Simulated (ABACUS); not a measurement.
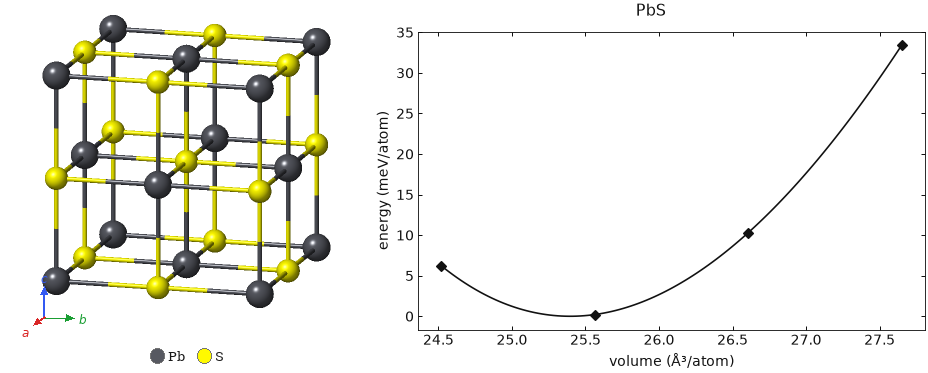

The picture above shows the energy against volume for PbS, space group Fm-3m (No. 225). The conventional cell is drawn beside the plot.

Starting cell:
```
Pb S
1.0
     0.00000    2.96575    2.96575
     2.96575    0.00000    2.96575
     2.96575    2.96575    0.00000
Pb S
1 1
Direct
  0.00000 0.00000 0.00000
  0.50000 0.50000 0.50000
```

Computed with ABACUS 3.10.1: DFT in plane waves or numerical atomic orbitals with pseudopotentials, no spin polarisation; energies at scaled volumes of the given cell, shape and fractions fixed, counted from the fit's minimum, third-order Birch-Murnaghan fit. Level: LDA.

k mesh 7×7×7; occupations Fermi–Dirac; smearing width 0.05 eV; potentials PseudoDojo NC SR 0.4.1 LDA stringent; wave cutoff 1361 eV; density cutoff 5442 eV; program settings basis DZP.

### What equilibrium volume and bulk modulus follow from the curve?

A third-order Birch–Murnaghan fit gives V0 = 25.40 Å³/atom, B0 = 62 GPa and B′ = 4.2.

Note: home made orbitals; spin-orbit coupling left out, heavy elements.

Timing: 5 timed runs behind this (LDA equation of state; inputs of 2 atoms) took 3.8 to 18 s of wall time each (median 4.6 s), on 4 MPI ranks of Intel Xeon Platinum 8488C (Sapphire Rapids). Launch command: `OMP_NUM_THREADS=1 mpirun -np 4 abacus > log`. The hosts were shared with other jobs.
